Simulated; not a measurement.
# Run report: NbP, geometry relaxation (part 1 of 2)

The run: geometry relaxation of NbP (I4₁md, 4 atoms in the cell). Method and program: DFT PBEsol, scalar-relativistic, plane waves, PAW, no spin polarisation.

The structure was made by swapping elements on the sites of another compound; it need not be a known phase. It belongs to a series of runs on one base structure; here: As -> P, Ta -> Nb on all its sites, cell and atoms relaxed.

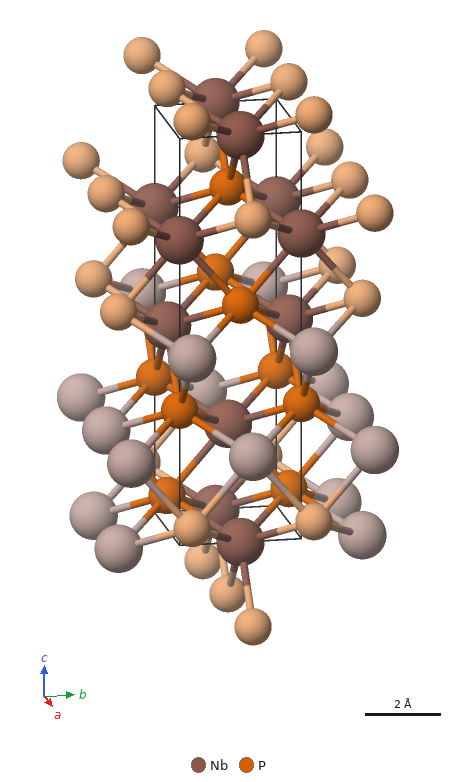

The input geometry (ball-and-stick view of the cell 2 times as large as that of the calculation, set on its symmetry axes, seen slightly off an axis; neighbours outside the cell are drawn fainter). Near neighbours in the crystal (not all of them lie inside the picture): Nb has 6 P at 2.52 to 2.53 Å; P has 6 Nb at 2.52 to 2.53 Å.

### Input
```yaml
crystal:
  lattice:
    - [-1.6612919684, 1.6612919684, 5.6460544436]
    - [1.6612919684, -1.6612919684, 5.6460544436]
    - [1.6612919684, 1.6612919684, -5.6460544436]
  atoms:
    - { symbol: Nb, position: [0.5002074992, 1.0002074992, 0.5] }
    - { symbol: Nb, position: [0.7502074992, 0.7502074992, 0.0] }
    - { symbol: P, position: [0.0823919208, 0.5823919208, 0.5] }
    - { symbol: P, position: [0.3323919208, 0.3323919208, 0.0] }
basis:
  ecutwfc: 420
kpoints:
  mp_grid: { grid: [18, 18, 18] }
hamiltonian:
  xc: pbesol
scf:
  occupations: { method: gaussian, width: 0.1 }
output:
  forces: true
  stress: true
  eigenvalues: true
relax:
  adjacent_minimum: "off"
  f_tol: 0.01
  max_steps: 60
  cell: { stress_tol: 0.1 }
```

Run on 1 thread of AMD EPYC (Zen 3), 64 GiB of memory available, shared host.

Launch command:
```bash
dft run input.yaml --threads 1 --pin off --max-ram 2560MiB --backend cpu --events-out ev --progress --plain --runs-dir out
```

### Log
```
basis.fft_grid_basis auto: the FFT boxes are laid along the combinations [[1, 0, 1], [0, 1, 1], [0, 0, 1]] of the cell's own vectors, 3.323, 3.323 and 6.115 Å long. The dense box has 24×24×45 points. Along the cell's own vectors, as sized, it would have 45×45×45, 3.52 times as many. Of the 8 symmetry operations that the crystal satisfies within crystal.symmetry.tolerance (time reversal apart; of a slab, those that keep its plane) the dense box along the cell's own vectors carries 8, and the one as laid loses 6 of those. basis.fft_grid_basis: typed keeps the cell's own vectors: state it where this run's energies or levels are differenced outside the engine with another run's, or held beside a run that keeps those vectors.
Engine: dft, x86_64-unknown-linux-gnu
Pseudopotentials: kind: paw
Pseudopotential: Nb, paw, valence charge 13, recommended cutoff 420 eV (normal), Nb.paw
Pseudopotential: P, paw, valence charge 5, recommended cutoff 420 eV (normal), P.paw
Functional definition: PBEsol
  exchange = pbesol_x
  correlation = pbesol_c
Crystal: 4 atoms, lattice volume = 62.330 Å³
Basis set: ecut = 420 eV, 1215 PW (Γ), FFT grids on a1+a3, a2+a3, a3, exchange–correlation on 48×48×90 points (8 copies of the dense FFT grid, shifted against one another)
Bands: 22, of which v1, the nominal top of the filled ones, is band 18 counted from 1 (17 counted from 0)
Symmetry: 8 space group operations
Space group: I41md (ITA 109), of the structure as read, at distance tolerance 4.0e-5 Å
k-points: 480 of 5832 (time reversal used)
Non-local potential: Nb, projectors of the file, l = 0: 3, l = 1: 2, l = 2: 2, l = 3: 1
Non-local potential: P, projectors of the file, l = 0: 2, l = 1: 2, l = 2: 2
PAW form: soft (Blöchl's): semilocal exchange-correlation on the pseudo side does not see the compensation charge
PAW frozen core: Nb, regenerated for the run's functional, and the local potential with it (the file was generated under x = pbe(κ = 0.804, μ = 0.2195149727645171), c = pbe(β = 0.06672455060314922))
PAW frozen core: P, regenerated for the run's functional, and the local potential with it (the file was generated under x = pbe(κ = 0.804, μ = 0.2195149727645171), c = pbe(β = 0.06672455060314922))
PAW one-centre angular grid: Nb, 590 points (default); XC on 64 Gauss nodes
PAW one-centre angular grid: P, 110 points (default); XC on 64 Gauss nodes
Initial density: superposition of atomic densities (neutral atoms: chi_scale 0, normalization atom), corrected by the library's trained network
Initial wavefunctions: pseudopotential atomic-orbital guess
Functional: x = pbesol(κ = 0.804, μ = 0.12345679012345678), c = pbesol(β = 0.046)
SCF iter   1: F=—  HF=-10475.416252 eV  |F-HF|=—  |Δ(HF+E_count)|=         —  Δρ=8.38e-3  dr2=2.65e-2  ethr=1.77e-3  ⟨swp⟩=5.3  Hψ=51779  notcnv=0
preconditioner: auto → Kerker (q_TF=auto, 2.490 Å⁻¹)  [metal: Δε(μ)=0.012 eV  Ē_g=6.665 eV  σ=0.100 eV  W_gap=0.07  n_scr=12 (ndim 8)  ℏωp=21.0 eV  f_vac=0.000  D(μ)=0.41/eV (n_scr^D=0)]
SCF iter   2: F=—  HF=-10475.413001 eV  |F-HF|=—  |Δ(HF+E_count)|=   3.25e-3  Δρ=4.73e-3  dr2=8.24e-3  ethr=7.35e-5  ⟨swp⟩=1.0  Hψ=14408  notcnv=0
SCF iter   3: F=—  HF=-10475.411918 eV  |F-HF|=—  |Δ(HF+E_count)|=   1.08e-3  Δρ=6.39e-4  dr2=2.75e-4  ethr=2.29e-5  ⟨swp⟩=2.8  Hψ=16913  notcnv=0
SCF iter   4: F=—  HF=-10475.411855 eV  |F-HF|=—  |Δ(HF+E_count)|=   6.31e-5  Δρ=1.19e-4  dr2=8.05e-6  ethr=7.63e-7  ⟨swp⟩=2.3  Hψ=14169  notcnv=0
SCF iter   5: F=—  HF=-10475.411854 eV  |F-HF|=—  |Δ(HF+E_count)|=   1.08e-6  Δρ=2.01e-5  dr2=2.53e-7  ethr=2.24e-8  ⟨swp⟩=2.3  Hψ=15200  notcnv=0
SCF iter   6: F=-10475.411854 eV  HF=-10475.411854 eV  |F-HF|=1.18e-9  |Δ(HF+E_count)|=   2.72e-8  Δρ=4.29e-6  dr2=9.35e-9  ethr=2.78e-10  ⟨swp⟩=5.0  Hψ=44502  notcnv=0
SCF 1 converged in 6 iterations: F = -10475.411854 eV  dr2 = 9.35e-9
  greatest PAW one-centre occupation: 0.998 electrons in one spin orbital (limit 2), on the Nb atom at site 0 (counted from 0), in its partial waves of l = 0
relax step   1: F+E_penalty+E_count = -10475.41185357 eV  Δ(F+E_penalty+E_count) = +0.000e0 eV  max|allowed force component| = 8.270e-3 eV/Å  Δτ_max = 0.0000 Å  P = -0.345 GPa  Ω = 62.330 Å³  (6 SCF iters, dr2 threshold 1.00e-7 eV, accepted)
Crystal: 4 atoms, lattice volume = 62.170 Å³
Initial density: handed on by an earlier stage of this run
Initial wavefunctions: those handed on with the density
iter 1 solved again at ethr=5.04e-8 eV; its pass at ethr=3.10e-3 eV (dr2=1.82e-5 eV) is discarded
SCF iter   1: F=—  HF=-10475.411969 eV  |F-HF|=—  |Δ(HF+E_count)|=         —  Δρ=1.63e-4  dr2=1.62e-5  ethr=5.04e-8  ⟨swp⟩=2.1  Hψ=58367  notcnv=0
preconditioner: auto → Kerker (q_TF=auto, 2.491 Å⁻¹)  [metal: Δε(μ)=0.015 eV  Ē_g=6.653 eV  σ=0.100 eV  W_gap=0.08  n_scr=12 (ndim 8)  ℏωp=21.1 eV  f_vac=0.000  D(μ)=0.42/eV (n_scr^D=0)]
SCF iter   2: F=—  HF=-10475.411967 eV  |F-HF|=—  |Δ(HF+E_count)|=   2.88e-6  Δρ=9.47e-5  dr2=5.20e-6  ethr=4.49e-8  ⟨swp⟩=1.1  Hψ=11090  notcnv=0
iter 3 did not close the SCF: its close was put off for the readings that it lacked (scf_convergence_deferred on its scf_iter line)
SCF iter   3: F=-10475.411965 eV  HF=-10475.411965 eV  |F-HF|=4.51e-8  |Δ(HF+E_count)|=   1.25e-6  Δρ=1.28e-5  dr2=1.21e-7  ethr=1.45e-8  ⟨swp⟩=2.0  Hψ=14946  notcnv=0
iter 4 did not close the SCF: its close was put off for the readings that it lacked (scf_convergence_deferred on its scf_iter line)
SCF iter   4: F=-10475.411965 eV  HF=-10475.411965 eV  |F-HF|=1.71e-9  |Δ(HF+E_count)|=   2.39e-8  Δρ=2.86e-6  dr2=5.87e-9  ethr=3.35e-10  ⟨swp⟩=2.0  Hψ=15220  notcnv=0
iter 5 did not close the SCF: its close was put off for the readings that it lacked (scf_convergence_deferred on its scf_iter line)
SCF iter   5: F=-10475.411965 eV  HF=-10475.411965 eV  |F-HF|=1.42e-10  |Δ(HF+E_count)|=  7.97e-10  Δρ=6.73e-7  dr2=3.79e-10  ethr=1.63e-11  ⟨swp⟩=2.3  Hψ=17064  notcnv=0
SCF iter   6: F=-10475.411965 eV  HF=-10475.411965 eV  |F-HF|=3.64e-12  |Δ(HF+E_count)|=  4.18e-11  Δρ=8.59e-8  dr2=2.71e-12  ethr=1.05e-12  ⟨swp⟩=1.0  Hψ=27277  notcnv=0
SCF 2 converged in 6 iterations: F = -10475.411965 eV  dr2 = 2.71e-12
  greatest PAW one-centre occupation: 0.998 electrons in one spin orbital (limit 2), on the Nb atom at site 1 (counted from 0), in its partial waves of l = 0
relax step   2: F+E_penalty+E_count = -10475.41196533 eV  Δ(F+E_penalty+E_count) = -1.118e-4 eV  max|allowed force component| = 1.814e-3 eV/Å  Δτ_max = 0.0005 Å  P = +0.194 GPa  Ω = 62.170 Å³  energy of the carried Pulay correction = +2.830e-5 eV  (6 SCF iters, dr2 threshold 3.41e-7 eV, accepted)
Crystal: 4 atoms, lattice volume = 62.228 Å³
iter 1 solved again at ethr=6.37e-9 eV; its pass at ethr=3.10e-3 eV (dr2=2.29e-6 eV) is discarded
SCF iter   1: F=—  HF=-10475.411992 eV  |F-HF|=—  |Δ(HF+E_count)|=         —  Δρ=5.69e-5  dr2=2.05e-6  ethr=6.37e-9  ⟨swp⟩=2.1  Hψ=58346  notcnv=0
preconditioner: auto → Kerker (q_TF=auto, 2.490 Å⁻¹)  [metal: Δε(μ)=0.016 eV  Ē_g=6.647 eV  σ=0.100 eV  W_gap=0.09  n_scr=12 (ndim 8)  ℏωp=21.1 eV  f_vac=0.000  D(μ)=0.42/eV (n_scr^D=0)]
SCF iter   2: F=—  HF=-10475.411992 eV  |F-HF|=—  |Δ(HF+E_count)|=   3.39e-7  Δρ=3.31e-5  dr2=6.64e-7  ethr=5.70e-9  ⟨swp⟩=1.2  Hψ=11117  notcnv=0
iter 3 did not close the SCF: its close was put off for the readings that it lacked (scf_convergence_deferred on its scf_iter line)
SCF iter   3: F=-10475.411992 eV  HF=-10475.411992 eV  |F-HF|=6.20e-9  |Δ(HF+E_count)|=   1.66e-7  Δρ=4.55e-6  dr2=1.57e-8  ethr=1.84e-9  ⟨swp⟩=2.0  Hψ=15076  notcnv=0
iter 4 did not close the SCF: its close was put off for the readings that it lacked (scf_convergence_deferred on its scf_iter line)
SCF iter   4: F=-10475.411992 eV  HF=-10475.411992 eV  |F-HF|=2.33e-10  |Δ(HF+E_count)|=   3.39e-9  Δρ=1.02e-6  dr2=7.55e-10  ethr=4.35e-11  ⟨swp⟩=2.0  Hψ=15240  notcnv=0
iter 5 did not close the SCF: its close was put off for the readings that it lacked (scf_convergence_deferred on its scf_iter line)
SCF iter   5: F=-10475.411992 eV  HF=-10475.411992 eV  |F-HF|=1.46e-11  |Δ(HF+E_count)|=  1.04e-10  Δρ=2.40e-7  dr2=4.75e-11  ethr=2.10e-12  ⟨swp⟩=2.4  Hψ=17534  notcnv=0
SCF iter   6: F=-10475.411992 eV  HF=-10475.411992 eV  |F-HF|=1.82e-12  |Δ(HF+E_count)|=  3.64e-12  Δρ=3.01e-8  dr2=3.41e-13  ethr=1.00e-12  ⟨swp⟩=1.0  Hψ=23040  notcnv=0
SCF 3 converged in 6 iterations: F = -10475.411992 eV  dr2 = 3.41e-13
relax step   3: F+E_penalty+E_count = -10475.41199156 eV  Δ(F+E_penalty+E_count) = -2.623e-5 eV  max|allowed force component| = 5.318e-4 eV/Å  Δτ_max = 0.0001 Å  P = -0.000 GPa  Ω = 62.228 Å³  energy of the carried Pulay correction = +1.814e-5 eV  (6 SCF iters, dr2 threshold 1.14e-7 eV, accepted)
Initial wavefunctions: pseudopotential atomic-orbital guess (no wavefunctions were taken with the density)
iter 1 solved again at ethr=1.21e-8 eV; its pass at ethr=3.10e-3 eV (dr2=4.36e-6 eV) is discarded
SCF iter   1: F=—  HF=-10475.411974 eV  |F-HF|=—  |Δ(HF+E_count)|=         —  Δρ=1.81e-6  dr2=2.34e-10  ethr=1.21e-8  ⟨swp⟩=3.2  Hψ=85900  notcnv=0
SCF iter   2: F=—  HF=-10475.411974 eV  |F-HF|=—  |Δ(HF+E_count)|=   8.12e-8  Δρ=9.43e-7  dr2=5.97e-11  ethr=1.00e-12  ⟨swp⟩=3.0  Hψ=21867  notcnv=0
iter 3 did not close the SCF: its close was put off for the readings that it lacked (scf_convergence_deferred on its scf_iter line)
SCF iter   3: F=-10475.411974 eV  HF=-10475.411974 eV  |F-HF|=1.82e-12  |Δ(HF+E_count)|=  1.02e-10  Δρ=9.58e-8  dr2=1.28e-12  ethr=1.00e-12  ⟨swp⟩=1.0  Hψ=10560  notcnv=0
iter 4 did not close the SCF: its close was put off for the readings that it lacked (scf_convergence_deferred on its scf_iter line)
SCF iter   4: F=-10475.411974 eV  HF=-10475.411974 eV  |F-HF|=3.64e-12  |Δ(HF+E_count)|=  5.46e-12  Δρ=2.34e-8  dr2=1.54e-13  ethr=1.00e-12  ⟨swp⟩=1.0  Hψ=10560  notcnv=0
iter 5 did not close the SCF: its close was put off for the readings that it lacked (scf_convergence_deferred on its scf_iter line)
SCF iter   5: F=-10475.411974 eV  HF=-10475.411974 eV  |F-HF|=0.00e0  |Δ(HF+E_count)|=  3.64e-12  Δρ=4.71e-9  dr2=8.96e-15  ethr=1.00e-12  ⟨swp⟩=1.0  Hψ=10560  notcnv=0
iter 6 did not close the SCF: its close was put off for the readings that it lacked (scf_convergence_deferred on its scf_iter line)
SCF iter   6: F=-10475.411974 eV  HF=-10475.411974 eV  |F-HF|=3.64e-12  |Δ(HF+E_count)|=  1.82e-12  Δρ=1.25e-9  dr2=8.78e-16  ethr=1.00e-12  ⟨swp⟩=1.0  Hψ=10560  notcnv=0
SCF iter   7: F=-10475.411974 eV  HF=-10475.411974 eV  |F-HF|=0.00e0  |Δ(HF+E_count)|=  1.82e-12  Δρ=4.16e-10  dr2=8.57e-17  ethr=1.00e-12  ⟨swp⟩=1.0  Hψ=23040  notcnv=0
SCF 4 converged in 7 iterations: F = -10475.411974 eV  dr2 = 8.57e-17
relax step   4: F+E_penalty+E_count = -10475.41197432 eV  Δ(F+E_penalty+E_count) = +1.725e-5 eV  max|allowed force component| = 5.315e-4 eV/Å  Δτ_max = 0.0000 Å  P = -0.000 GPa  Ω = 62.228 Å³  stress off target by 3.57e-3 GPa  SCF on the basis re-selected at this cell (its energy is not comparable with the rows above)  (7 SCF iters)
```

Run time: the PBEsol cell relaxation behind this (4 atoms in its input) needed 2.9 min (wall time) on one thread of AMD EPYC 7R43 (Zen 3). The machine was shared with other jobs. The program was a development build.
